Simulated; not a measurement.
Single-point calculation, with input and output: PtTe2

System: PtTe2 (P-3m1, 12 atoms in the cell).
Method: DFT PBE+D3(BJ), scalar-relativistic, plane waves, PAW, no spin polarisation.

The structure derives from an entry of the Crystallography Open Database. It belongs to a series of runs on one base structure; here: the host in the larger cell, on the changed cell's mesh. Figures and captions count atoms from 1; the log counts them from 0 in places.

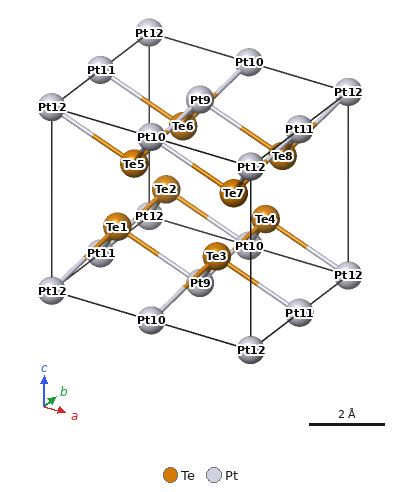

**Figure 1.** The input geometry (ball-and-stick view of the cell of the calculation, seen slightly off an axis; atoms are numbered from 1 in the order of the input). Near neighbours in the crystal (not all of them lie inside the picture): Te has 3 Pt at 2.71 Å; Pt has 6 Te at 2.71 Å.

### Input file
```yaml
crystal:
  lattice:
    - [8.1040425666, 0.0, 0.0]
    - [-4.0520212833, 7.018306736, 0.0]
    - [0.0, 0.0, 5.0939368903]
  atoms:
    - { symbol: Te, position: [0.1666666667, 0.3333333333, 0.26714907] }
    - { symbol: Te, position: [0.1666666667, 0.8333333333, 0.26714907] }
    - { symbol: Te, position: [0.6666666667, 0.3333333333, 0.26714907] }
    - { symbol: Te, position: [0.6666666667, 0.8333333333, 0.26714907] }
    - { symbol: Te, position: [0.3333333333, 0.1666666667, 0.73285093] }
    - { symbol: Te, position: [0.3333333333, 0.6666666667, 0.73285093] }
    - { symbol: Te, position: [0.8333333333, 0.1666666667, 0.73285093] }
    - { symbol: Te, position: [0.8333333333, 0.6666666667, 0.73285093] }
    - { symbol: Pt, position: [0.5, 0.5, 0.0] }
    - { symbol: Pt, position: [0.5, 0.0, 0.0] }
    - { symbol: Pt, position: [0.0, 0.5, 0.0] }
    - { symbol: Pt, position: [0.0, 0.0, 0.0] }
basis:
  ecutwfc: 420
kpoints:
  mp_grid: { grid: [6, 6, 6] }
hamiltonian:
  xc: pbe
  dispersion: d3bj
scf:
  occupations: { method: gaussian, width: 0.1 }
output:
  forces: true
  stress: true
  eigenvalues: true
```

Command:
```bash
dft run input.yaml --threads 2 --pin off --max-ram 5120MiB --backend cpu --events-out ev --progress --plain --runs-dir out
```

### What the program printed
```
Engine: dft, aarch64-unknown-linux-gnu
Pseudopotentials: kind: paw
Pseudopotential: Te, paw, valence charge 16, recommended cutoff 420 eV (normal), Te.paw
Pseudopotential: Pt, paw, valence charge 18, recommended cutoff 420 eV (normal), Pt.paw
Functional definition: PBE
  parameter kappa = 0.804
  parameter beta = 0.06672455060314922
  exchange = pbe_x(kappa = kappa, mu = beta*pi^2/3)
  correlation = pbe_c(beta = beta)
Crystal: 12 atoms, lattice volume = 289.726 Å³
Basis set: ecut = 420 eV, 5651 PW (Γ), exchange–correlation on 120×120×72 points (8 copies of the dense FFT grid, shifted against one another)
Bands: 120, of which v1, the nominal top of the filled ones, is band 100 counted from 1 (99 counted from 0)
Symmetry: 48 space group operations
Space group: P-3m1 (ITA 164), of the structure as read, at distance tolerance 6.6e-5 Å
k-points: 34 of 216
Non-local potential: Te, projectors of the file, l = 0: 2, l = 1: 2, l = 2: 2, l = 3: 2
Non-local potential: Pt, projectors of the file, l = 0: 3, l = 1: 2, l = 2: 2, l = 3: 1
PAW form: soft (Blöchl's): semilocal exchange-correlation on the pseudo side does not see the compensation charge
PAW one-centre angular grid: Te, 590 points (default); XC on 64 Gauss nodes
PAW one-centre angular grid: Pt, 590 points (default); XC on 64 Gauss nodes
Initial density: superposition of atomic densities (neutral atoms: chi_scale 0, normalization atom), corrected by the library's trained network
Initial wavefunctions: pseudopotential atomic-orbital guess
Functional: x = pbe(κ = 0.804, μ = 0.2195149727645171), c = pbe(β = 0.06672455060314922)
SCF iter   1: F=—  HF=-105942.963311 eV  |F-HF|=—  |Δ(HF+E_count)|=         —  Δρ=3.22e-3  dr2=3.03e-2  ethr=1.77e-3  ⟨swp⟩=6.2  Hψ=15170  notcnv=0  defer=78
preconditioner: auto → Kerker (q_TF=auto, 2.565 Å⁻¹)  [metal: Δε(μ)=0.040 eV  Ē_g=8.937 eV  σ=0.100 eV  W_gap=0.22  n_scr=70 (ndim 8)  ℏωp=20.5 eV  f_vac=0.010  D(μ)=4.66/eV (n_scr^D=26)]
SCF iter   2: F=—  HF=-105942.960876 eV  |F-HF|=—  |Δ(HF+E_count)|=   2.43e-3  Δρ=1.61e-3  dr2=8.12e-3  ethr=1.51e-5  ⟨swp⟩=2.0  Hψ=6168  notcnv=0  defer=97
SCF iter   3: F=—  HF=-105942.960505 eV  |F-HF|=—  |Δ(HF+E_count)|=   3.71e-4  Δρ=2.48e-4  dr2=2.61e-4  ethr=4.06e-6  ⟨swp⟩=2.0  Hψ=5086  notcnv=0  defer=97
SCF iter   4: F=—  HF=-105942.960543 eV  |F-HF|=—  |Δ(HF+E_count)|=   3.75e-5  Δρ=6.82e-5  dr2=3.02e-5  ethr=1.30e-7  ⟨swp⟩=2.0  Hψ=5177  notcnv=0  defer=97
SCF iter   5: F=—  HF=-105942.960764 eV  |F-HF|=—  |Δ(HF+E_count)|=   2.22e-4  Δρ=2.54e-5  dr2=4.66e-6  ethr=1.51e-8  ⟨swp⟩=2.9  Hψ=6858  notcnv=0  defer=97
SCF iter   6: F=—  HF=-105942.960764 eV  |F-HF|=—  |Δ(HF+E_count)|=   5.78e-7  Δρ=9.91e-6  dr2=6.03e-7  ethr=2.33e-9  ⟨swp⟩=2.1  Hψ=5335  notcnv=0  defer=97
SCF iter   7: F=-105942.960764 eV  HF=-105942.960764 eV  |F-HF|=3.14e-8  |Δ(HF+E_count)|=   1.57e-7  Δρ=3.29e-6  dr2=5.44e-8  ethr=5.00e-11  ⟨swp⟩=11.6  Hψ=18680  notcnv=0
SCF 1 converged in 7 iterations: F = -105942.960764 eV  dr2 = 5.44e-8
  greatest PAW one-centre occupation: 1.000 electrons in one spin orbital (limit 2), on the Pt atom at site 11 (counted from 0), in its partial waves of l = 0
```

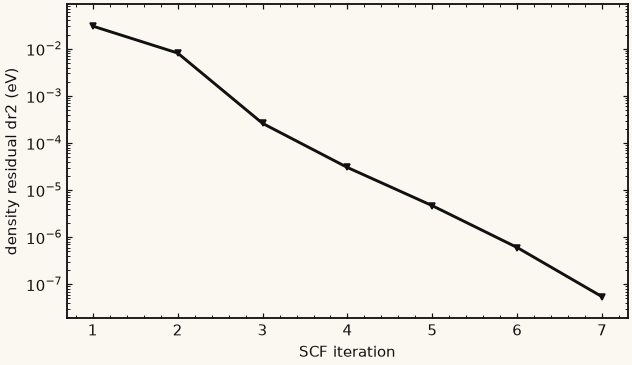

**Figure 2.** Convergence of the self-consistent field: density residual dr2 against the SCF iteration. The residual falls at every step.

```
SCF converged after 7 iterations
Free energy (F): -105942.960764 eV
Harris-Foulkes:  -105942.960764 eV  (|F-HF|=3.14e-8)
Internal energy: -105942.937287 eV  (E = F + TS)
E sigma→0 (E₀):  -105942.949025 eV
Entropy (-TS):   -0.023477 eV (-1.956 meV/atom)
Fermi energy:    13.996153 eV
--- Per-component energies (eV) ---
  E_band       = -2743.871738
  E_kinetic    = 4006.466158
  E_local      = -17369.612633  (includes V_loc(G=0)·N_el)
  E_nonlocal   = -1685.442151
  E_hartree    = 9278.200195
  E_xc         = -2047.939559
  E_vxc        = -2053.498337  (∫ρ·V_xc dr)
  E_paw        = -75117.290844  (= ΣΔE_a)
  E_vpaw       = -4198.171957  (= ΣTr[D̂ρ^β])
  E_aug_tail   = -0.000497  (compensation charges beyond the density's cutoff)
  E_ewald      = -23000.523706
  E_disp       = -6.794250  (pairwise vdW)
  E_smearing   = -0.023477  (= −TS)
  E_closure    = -0.000000  (closes the sum)
  Σ components = -105942.960764   (vs F -105942.960764, Δ=0.00e0)
--- Forces (eV/Å), atoms counted from 1 ---
  atom   1  Te     0.00000000     0.00000000     0.00214101
  atom   2  Te     0.00000000     0.00000000     0.00214101
  atom   3  Te     0.00000000     0.00000000     0.00214101
  atom   4  Te     0.00000000     0.00000000     0.00214101
  atom   5  Te    -0.00000000    -0.00000000    -0.00214101
  atom   6  Te    -0.00000000    -0.00000000    -0.00214101
  atom   7  Te    -0.00000000    -0.00000000    -0.00214101
  atom   8  Te     0.00000000    -0.00000000    -0.00214101
  atom   9  Pt     0.00000000    -0.00000000    -0.00000000
  atom  10  Pt     0.00000000    -0.00000000    -0.00000000
  atom  11  Pt     0.00000000     0.00000000     0.00000000
  atom  12  Pt     0.00000000     0.00000000     0.00000000
  max |Σ_I F_I| component: 1.73e-18 eV/Å
--- Stress (GPa, compression-positive) ---
        0.008761       0.000000       0.000000
        0.000000       0.008761       0.000000
       -0.000000       0.000000      -0.077313
  P = ⅓ Tr σ = -0.0199 GPa (-0.199 kbar)
--- Band table (eV; the first three rows and the last of 34) ---
  k-point 0: bands = ["-85.0573", "-85.0573", "-85.0573", "-85.0573", "-39.3207", "-39.3207", "-39.3207", "-39.3186", "-39.3186", "-39.3186", "-39.3178", "-39.3178", "-39.2351", "-39.2348", "-39.2348", "-39.2348", "-23.5783", "-23.5783", "-23.5772", "-23.5772", "-23.5772", "-23.5732", "-23.5732", "-23.5732", "-23.5667", "-23.5667", "-23.5667", "-23.5655", "-23.5623", "-23.5623", "-23.5623", "-23.5582", "-23.5561", "-23.5561", "-23.5548", "-23.5548", "-23.5546", "-23.5546", "-23.5546", "-23.5541", "-23.5541", "-23.5541", "-23.5529", "-23.5529", "-23.5529", "-23.5510", "-23.5510", "-23.5510", "-23.5496", "-23.5496", "-23.5496", "-23.5470", "-23.5470", "-23.5468", "-23.5468", "-23.5468", "-0.0776", "1.8195", "1.8195", "1.8195", "2.2776", "2.2776", "2.2776", "3.5367", "7.2617", "7.3866", "7.3866", "7.3866", "8.3630", "8.3630", "9.0383", "9.0383", "9.0383", "9.2882", "9.2882", "9.2882", "10.2592", "10.2592", "10.2592", "10.3175", "10.3175", "10.4596", "10.4596", "10.4596", "10.6206", "10.6206", "10.6206", "10.6737", "10.6737", "10.6737", "10.7760", "10.7760", "10.7760", "11.1390", "11.1390", "11.1390", "11.3564", "13.5279", "13.5279", "14.0991", "14.0991", "14.0991", "14.7813", "14.7813", "15.6075", "16.6360", "16.6733", "16.6733", "16.6733", "18.0091", "18.0091", "18.0091", "18.2181", "19.5021", "19.5021", "19.5021", "19.5419", "19.5419", "19.5419", "19.7979"]
  k-point 1: bands = ["-85.0573", "-85.0573", "-85.0573", "-85.0573", "-39.3207", "-39.3207", "-39.3207", "-39.3186", "-39.3186", "-39.3186", "-39.3178", "-39.3178", "-39.2351", "-39.2348", "-39.2348", "-39.2348", "-23.5772", "-23.5772", "-23.5764", "-23.5764", "-23.5764", "-23.5730", "-23.5730", "-23.5730", "-23.5666", "-23.5666", "-23.5666", "-23.5653", "-23.5609", "-23.5609", "-23.5609", "-23.5586", "-23.5586", "-23.5583", "-23.5563", "-23.5563", "-23.5563", "-23.5553", "-23.5553", "-23.5553", "-23.5529", "-23.5529", "-23.5515", "-23.5515", "-23.5515", "-23.5506", "-23.5506", "-23.5506", "-23.5504", "-23.5504", "-23.5504", "-23.5475", "-23.5475", "-23.5472", "-23.5472", "-23.5472", "0.0659", "1.8412", "1.8412", "1.8412", "2.3267", "2.3267", "2.3267", "3.0452", "7.2541", "7.2541", "7.2541", "7.8573", "8.3928", "8.3928", "8.8434", "8.8434", "8.8434", "8.9138", "8.9138", "8.9138", "10.2242", "10.2242", "10.2242", "10.3045", "10.3045", "10.5338", "10.5338", "10.5338", "10.5834", "10.5834", "10.5834", "10.7148", "10.7148", "10.7148", "10.7860", "10.7860", "10.7860", "11.3926", "11.7881", "11.7881", "11.7881", "13.2351", "13.2351", "14.7708", "14.7708", "14.7708", "14.8664", "15.1791", "15.1791", "15.9434", "15.9434", "15.9434", "16.8590", "17.7473", "17.7473", "17.7473", "18.3033", "18.3033", "18.3033", "18.7710", "19.8195", "19.8195", "20.7121", "20.7121"]
  k-point 2: bands = ["-85.0573", "-85.0573", "-85.0573", "-85.0573", "-39.3207", "-39.3207", "-39.3207", "-39.3186", "-39.3186", "-39.3186", "-39.3178", "-39.3178", "-39.2351", "-39.2349", "-39.2349", "-39.2349", "-23.5747", "-23.5747", "-23.5747", "-23.5745", "-23.5745", "-23.5720", "-23.5720", "-23.5720", "-23.5669", "-23.5669", "-23.5669", "-23.5650", "-23.5618", "-23.5618", "-23.5593", "-23.5593", "-23.5593", "-23.5585", "-23.5566", "-23.5566", "-23.5566", "-23.5562", "-23.5562", "-23.5562", "-23.5533", "-23.5533", "-23.5533", "-23.5516", "-23.5516", "-23.5509", "-23.5509", "-23.5509", "-23.5504", "-23.5504", "-23.5504", "-23.5483", "-23.5483", "-23.5479", "-23.5479", "-23.5479", "0.4856", "1.8878", "1.8878", "1.8878", "2.1156", "2.4291", "2.4291", "2.4291", "6.9757", "6.9757", "6.9757", "8.3091", "8.3091", "8.3091", "8.4546", "8.4546", "8.7314", "8.7314", "8.7314", "8.9963", "9.8018", "9.8018", "9.8018", "10.2821", "10.2821", "10.5977", "10.5977", "10.5977", "10.6363", "10.6363", "10.6363", "10.7944", "10.7944", "10.7944", "11.3814", "11.3814", "11.3814", "11.5220", "12.7824", "12.7824", "12.7824", "12.8300", "12.8300", "13.5184", "14.8050", "14.8050", "14.8050", "15.6046", "15.6046", "15.6046", "15.8721", "15.8721", "17.4397", "17.4397", "17.4397", "17.5973", "18.4062", "18.4062", "18.4062", "19.3444", "19.3444", "19.5481", "21.4664", "21.8418"]
  k-point 33: bands = ["-85.0573", "-85.0573", "-85.0573", "-85.0573", "-39.3199", "-39.3199", "-39.3195", "-39.3195", "-39.3195", "-39.3184", "-39.3184", "-39.3184", "-39.2349", "-39.2349", "-39.2349", "-39.2348", "-23.5746", "-23.5746", "-23.5746", "-23.5727", "-23.5727", "-23.5727", "-23.5709", "-23.5695", "-23.5695", "-23.5642", "-23.5642", "-23.5642", "-23.5606", "-23.5606", "-23.5606", "-23.5598", "-23.5598", "-23.5598", "-23.5583", "-23.5583", "-23.5583", "-23.5569", "-23.5539", "-23.5539", "-23.5535", "-23.5532", "-23.5532", "-23.5526", "-23.5510", "-23.5510", "-23.5510", "-23.5502", "-23.5502", "-23.5502", "-23.5502", "-23.5502", "-23.5502", "-23.5494", "-23.5494", "-23.5494", "1.7472", "1.7472", "1.7472", "1.7526", "1.7526", "1.7526", "2.2983", "2.2983", "7.8197", "7.8197", "7.8197", "7.9081", "7.9081", "8.1779", "8.1779", "8.1779", "8.2333", "9.1775", "9.1775", "9.1775", "9.6020", "9.6020", "9.6020", "9.6898", "10.0649", "10.0649", "10.1515", "10.1515", "10.1515", "10.5902", "10.7707", "10.7707", "10.7707", "11.3305", "11.3305", "12.1790", "12.1790", "12.1790", "12.4215", "12.4215", "12.4215", "12.7088", "12.7088", "12.7088", "14.3461", "14.3461", "14.3461", "15.7658", "15.7658", "15.7658", "16.7001", "16.7001", "18.4300", "18.4300", "18.4300", "18.8661", "18.8661", "18.8661", "19.9022", "20.7392", "20.7392", "20.7392", "20.8903", "20.9182"]
```

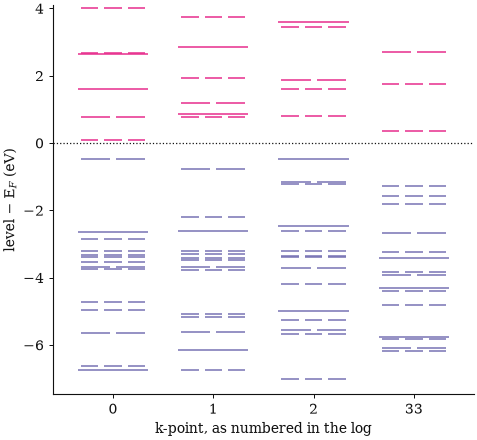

**Figure 3.** Kohn–Sham levels near the Fermi level (dotted) at the few k-points that the log prints; levels within 0.02 eV of each other stand side by side. The system is metallic on the full mesh.

### Summary

| quantity | value |
| --- | --- |
| outcome | converged |
| space group (tolerance 0.01 Å) | P-3m1 (164) |
| electrons treated | 200 |
| free energy | −105942.9608 eV |
| Fermi energy | 13.996 eV |
| gap on the k-point mesh | none (metallic) |
| pressure | −0.02 GPa |
| largest force (length of the vector) | 0.002 eV/Å |
| hardware | 2 threads of Arm Neoverse V1, 24 GiB of memory available, shared host |
| wall time | 30 s (CPU time 59 s) |
| peak memory | 1.2 GiB |

Spin–orbit coupling is left out, which matters for Pt.
